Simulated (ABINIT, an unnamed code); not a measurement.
## MgH2O2 (C2): G0W0 with ABINIT, start to end

How does a plane-wave GW calculation on MgH2O2 (C2) run from the first input to the gap?

Method: LDA and many-body steps on it, plane waves, in ABINIT 10.8.3.

**1. The structure**

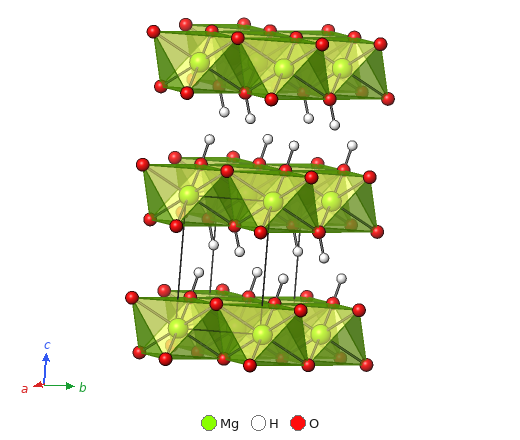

The cell as given, from a free direction (magnesium green, hydrogen white, oxygen red). 1×2×2 cells are drawn. This picture shows the conventional cell, with its axes. Some periodic images of atoms are drawn too.

The cell and positions are those that the Materials Project relaxed with its own functionals (PBE, PBE+U or r2SCAN), kept fixed.

**2. Ground state**

This step: ABINIT 10.8.3; DFT, LDA, plane waves, norm-conserving pseudopotentials.

The ground-state density comes first.

run.abi reads:

```
acell 3*1.0 Angstrom
rprim 
  2.757685000000 -1.585117000000 0.000000000000
  2.757685000000 1.585117000000 0.000000000000
  -0.421957000000 0.000000000000 4.872083000000
ntypat 3
znucl 12 1 8
natom 5
typat 1 2 2 3 3
xred 
  0.969525000000 0.030475000000 -0.000000000000
  0.192992000000 0.412424000000 0.592471000000
  0.587576000000 0.807008000000 0.407529000000
  0.283862000000 0.341340000000 0.784642000000
  0.658660000000 0.716138000000 0.215358000000
pp_dirpath "pseudos"
pseudos "Mg.upf, H.upf, O.upf"
ecut 38
ngkpt 8 8 4
nshiftk 1
shiftk 0 0 0
kptopt 1
chksymbreak 0
nband 18
occopt 1
tolvrs 1e-10
nstep 60
prtwf 0
optforces 0
optstress 0
indata_prefix "in"
outdata_prefix "out"
tmpdata_prefix "tmp"
```

Started as:

```sh
$ OMP_NUM_THREADS=1 mpirun -n 4 abinit run.abi > log
```

Numbers of over 12 decimals in the logs are rounded to 6 here.

Output:

```text
.Version 10.8.3 of ABINIT. v10.8.2 released Aug 2026.

 Symmetries : space group C2 (#  5); Bravais mC (1-face-center monocl.)
================================================================================
 Values of the parameters that define the memory need of the present run
     intxc =       0    ionmov =       0      iscf =       7    lmnmax =       5
     lnmax =       5     mgfft =      54  mpssoang =       3    mqgrid =    3001
     natom =       5  nloc_mem =       1    nspden =       1   nspinor =       1
    nsppol =       1      nsym =       2    n1xccc =    2501    ntypat =       3
    occopt =       1   xclevel =       1
-    mband =          18        mffmem =           1         mkmem =          20
       mpw =        3240          nfft =       69984          nkpt =          78
================================================================================
  Rough estimation (10% accuracy) of disk space for files :
================================================================================

--------------------------------------------------------------------------------
------------- Echo of variables that govern the present computation ------------
--------------------------------------------------------------------------------
 -outvars: echo values of preprocessed input variables --------
            acell      1.8897261259E+00  1.8897261259E+00  1.8897261259E+00 Bohr

      chksymbreak           0
             ecut      3.80000000E+01 Hartree
-          fftalg         312

              ixc       -1012
              kpt      0.00000000E+00  0.00000000E+00  0.00000000E+00
                       1.25000000E-01  0.00000000E+00  0.00000000E+00
                       2.50000000E-01  0.00000000E+00  0.00000000E+00
                       3.75000000E-01  0.00000000E+00  0.00000000E+00
                       5.00000000E-01  0.00000000E+00  0.00000000E+00
                       1.25000000E-01  1.25000000E-01  0.00000000E+00
                       2.50000000E-01  1.25000000E-01  0.00000000E+00
                       3.75000000E-01  1.25000000E-01  0.00000000E+00
                       5.00000000E-01  1.25000000E-01  0.00000000E+00
   [... 39 further rows ...]
                      -3.75000000E-01  5.00000000E-01  2.50000000E-01
                      -2.50000000E-01  5.00000000E-01  2.50000000E-01
                       outvar_i_n : Printing only first  50 k-points.
         kptrlatt        8    0    0      0    8    0      0    0    4
          kptrlen      3.69654702E+01
P           mkmem          20
            natom           5
            nband          18
            ngfft          36      36      54
             nkpt          78
            nstep          60
             nsym           2
           ntypat           3
              occ      2.000000  2.000000  2.000000  2.000000  2.000000  2.000000
                       2.000000  2.000000  2.000000  2.000000  2.000000  2.000000
                       0.000000  0.000000  0.000000  0.000000  0.000000  0.000000
        optforces           0
        optstress           0
            prtwf           0
            rprim      2.7576850000E+00 -1.5851170000E+00  0.0000000000E+00
[...]
spgroup           5

           tolvrs      1.00000000E-10

             xred      9.6952500000E-01  3.0475000000E-02  0.0000000000E+00
[...]
znucl       12.00000    1.00000    8.00000

================================================================================

 chkinp: Checking input parameters for consistency.

================================================================================
== DATASET  1 ==================================================================
-   mpi_nproc: 4, omp_nthreads: 1 (-1 if OMP is not activated)

--- !DatasetInfo
iteration_state: {dtset: 1, }
dimensions: {natom: 5, nkpt: 78, mband: 18, nsppol: 1, nspinor: 1, nspden: 1, mpw: 3240, }
cutoff_energies: {ecut:  38.0, pawecutdg:  -1.0, }
electrons: {nelect:   2.40000000E+01, charge:   0.00000000E+00, occopt:   1.00000000E+00, tsmear:   1.00000000E-02, }

 Real(R)+Recip(G) space primitive vectors, cartesian coordinates (Bohr,Bohr^-1):
 R(1)=  5.2112694 -2.9954370  0.0000000  G(1)=  0.0959459 -0.1669206  0.0083096
 R(2)=  5.2112694  2.9954370  0.0000000  G(2)=  0.0959459  0.1669206  0.0083096
 R(3)= -0.7973832  0.0000000  9.2069025  G(3)=  0.0000000  0.0000000  0.1086142
 Unit cell volume ucvol=  2.8744003E+02 bohr^3
 Angles (23,13,12)=  9.42901162E+01  9.42901162E+01  5.97805679E+01 degrees

 getcut: wavevector=  0.0000  0.0000  0.0000  ngfft=  36  36  54
         ecut(hartree)=     38.000   => boxcut(ratio)=   2.10617

--- Pseudopotential description ------------------------------------------------
- Mg Generated using ONCVPSP code by D. R. Hamann
- 12.00000  10.00000  180309                  znucl, zion, pspdat
12 -1012 1 -1 1510                            pspcod,pspxc,lmax,lloc,mmax
     nproj     2     2     0
  pspatm : epsatm=    9.23542517
         --- l  ekb(1:nproj) -->
[...]
pspatm: atomic psp has been read  and splines computed

- H Generated using ONCVPSP code by D. R. Hamann
-  1.00000   1.00000  180309                  znucl, zion, pspdat
12 -1012 1 -1 1180                            pspcod,pspxc,lmax,lloc,mmax
     nproj     2     1     0
  pspatm : epsatm=    0.35439867
         --- l  ekb(1:nproj) -->
[...]
1   -0.275071
 pspatm: atomic psp has been read  and splines computed

- O Generated using ONCVPSP code by D. R. Hamann
-  8.00000   6.00000  201201                  znucl, zion, pspdat
12 -1012 2 -1 926                             pspcod,pspxc,lmax,lloc,mmax
     nproj     2     2     1
  pspatm : epsatm=    6.27558587
         --- l  ekb(1:nproj) -->
[...]
2   -1.033686
 pspatm: atomic psp has been read  and splines computed

   5.39889462E+02                                ecore*ucvol(ha*bohr**3)
--------------------------------------------------------------------------------

_setup2: Arith. and geom. avg. npw (full set) are    3215.770    3215.760

================================================================================

--- !BeginCycle
iteration_state: {dtset: 1, }
solver: {iscf: 7, nstep: 60, nline: 4, wfoptalg: 0, }
tolerances: {tolvrs: 1.00E-10, }

     iter   Etot(hartree)      deltaE(h)  residm     vres2
 ETOT  1  -93.355420311787    -9.336E+01 1.045E-01 9.667E+02
 ETOT  2  -93.365271345513    -9.851E-03 1.455E-02 7.474E+02
 ETOT  3  -93.604781546904    -2.395E-01 7.294E-03 2.539E+01
 ETOT  4  -93.608577277238    -3.796E-03 1.623E-03 6.045E-01
 ETOT  5  -93.608726657197    -1.494E-04 8.025E-04 3.948E-02
 ETOT  6  -93.608730038487    -3.381E-06 4.376E-04 3.090E-04
 ETOT  7  -93.608730094516    -5.603E-08 1.151E-03 5.864E-05
 ETOT  8  -93.608730099838    -5.322E-09 4.816E-04 3.817E-07
 ETOT  9  -93.608730099914    -7.599E-11 8.326E-04 9.605E-08
 ETOT 10  -93.608730099933    -1.917E-11 2.509E-04 7.466E-10
 ETOT 11  -93.608730099934    -1.094E-12 3.230E-04 1.006E-11

 At SCF step   11       vres2   =  1.01E-11 < tolvrs=  1.00E-10 =>converged.

--- !ResultsGS
iteration_state: {dtset: 1, }
comment   : Summary of ground state results
lattice_vectors:
- [  5.2112694,  -2.9954370,   0.0000000, ]
- [  5.2112694,   2.9954370,   0.0000000, ]
- [ -0.7973832,   0.0000000,   9.2069025, ]
lattice_lengths: [   6.01082,    6.01082,    9.24137, ]
lattice_angles: [ 94.290,  94.290,  59.781, ] # degrees, (23, 13, 12)
lattice_volume:   2.8744003E+02
convergence: {deltae: -1.094E-12, res2:  1.006E-11, residm:  3.230E-04, diffor:  0.000E+00, }
etotal    :  -9.36087301E+01
entropy   :   0.00000000E+00
fermie    :   1.02615148E-02
cartesian_stress_tensor: null
pressure_GPa: null
xred      :
- [  9.6953E-01,   3.0475E-02,   0.0000E+00, Mg]
- [  1.9299E-01,   4.1242E-01,   5.9247E-01,  H]
- [  5.8758E-01,   8.0701E-01,   4.0753E-01,  H]
- [  2.8386E-01,   3.4134E-01,   7.8464E-01,  O]
- [  6.5866E-01,   7.1614E-01,   2.1536E-01,  O]
cartesian_forces: null
force_length_stats: {min: null, max: null, mean: null, }

 Integrated electronic density in atomic spheres:
 ------------------------------------------------
 Atom  Sphere_radius  Integrated_density
[...]
================================================================================

 ----iterations are completed or convergence reached----

 Mean square residual over all n,k,spin=   29.432E-08; max=  32.301E-05
 reduced coordinates (array xred) for    5 atoms
       0.969525000000      0.030475000000      0.000000000000
       0.192992000000      0.412424000000      0.592471000000
       0.587576000000      0.807008000000      0.407529000000
       0.283862000000      0.341340000000      0.784642000000
       0.658660000000      0.716138000000      0.215358000000
 rms dE/dt=  0.0000E+00; max dE/dt=  0.0000E+00; dE/dt below (all hartree)
    1       0.000000000000      0.000000000000      0.000000000000
    2       0.000000000000      0.000000000000      0.000000000000
    3       0.000000000000      0.000000000000      0.000000000000
    4       0.000000000000      0.000000000000      0.000000000000
    5       0.000000000000      0.000000000000      0.000000000000

 cartesian coordinates (angstrom) at end:
    1      2.757685    -1.488504     0.000000
    2      1.419549     0.347825     2.886568
    3      3.673864     0.347825     1.985515
    4      1.393025     0.091109     3.822841
    5      3.700388     0.091109     1.049242
 length scales=  1.889726125908  1.889726125908  1.889726125908 bohr
              =  1.000000000000  1.000000000000  1.000000000000 angstroms
 prteigrs : about to open file out_EIG
 Fermi (or HOMO) energy (hartree) =   0.01026   Average Vxc (hartree)=  -0.37386
 Eigenvalues (hartree) for nkpt=  78  k points:
 kpt#   1, nband= 18, wtk=  0.00391, kpt=  0.0000  0.0000  0.0000 (reduced coord)
  -2.60262   -1.40620   -1.40500   -1.40483   -0.64061   -0.59938   -0.23301   -0.10892
  -0.00945   -0.00843    0.00897    0.01026    0.15607    0.32023    0.43774    0.54793
   0.59119    0.61093
 prteigrs : prtvol=0 or 1, do not print more k-points.

--- !EnergyTerms
iteration_state     : {dtset: 1, }
comment             : Components of total free energy in Hartree
kinetic             :  5.73297383459000E+01
hartree             :  3.46645737050637E+01
xc                  : -1.67183683977072E+01
Ewald energy        : -4.75018788700438E+01
psp_core            :  1.87826814901536E+00
local_psp           : -9.94017046885576E+01
non_local_psp       : -2.38593583436049E+01
total_energy        : -9.36087300999344E+01
total_energy_eV     : -2.54722331074510E+03
band_energy         : -1.70452016527954E+01

== END DATASET(S) ==============================================================
================================================================================

 -outvars: echo values of variables after computation  --------
           etotal     -9.3608730100E+01
            nband          18
             nkpt          78
          spgroup           5
 [... the other variables as echoed above ...]

 Calculation completed.
```

Run time: 35 s. Hardware: 4 MPI ranks of Arm Neoverse V2, shared host; peak memory 0.36 GiB; 2.3 min of CPU time.

Numbers from this step:

* total energy: -2547.2233 eV
* gap: 3.968 eV
* k of the valence top: 0, 0, 0
* k of the conduction bottom: 0, 0, 0
* least direct gap: 3.968 eV

The gap is direct, at Γ.

(Continued in part 2 of 3.)

[Paths, hosts, dates, memory and timing lines, banners, echoed tables and standing remarks are left out of the program output.]

[Logs are printed without paths, hosts, clocks, repeated set-up lines and the standing remarks that a program may print on its own settings, such as how far it seeks lower states.]

[Runs of the session that timed out or met a known fault of the program may be left out.]

[Hosts, paths, dates, database ids (printed as entryN), source tags and the programs' standing remarks are cut or masked in the printed files.]

[G0W0 gaps are taken among the corrected bands and points alone; a level outside them can change the order at an edge.]

[Where the unnamed code stands beside ABINIT at settings called matched, ABINIT's density can come from a denser mesh and the files from another edition; pairs whose starting gaps differed by over 0.03 eV were left out, so agreement reads better than it is.]
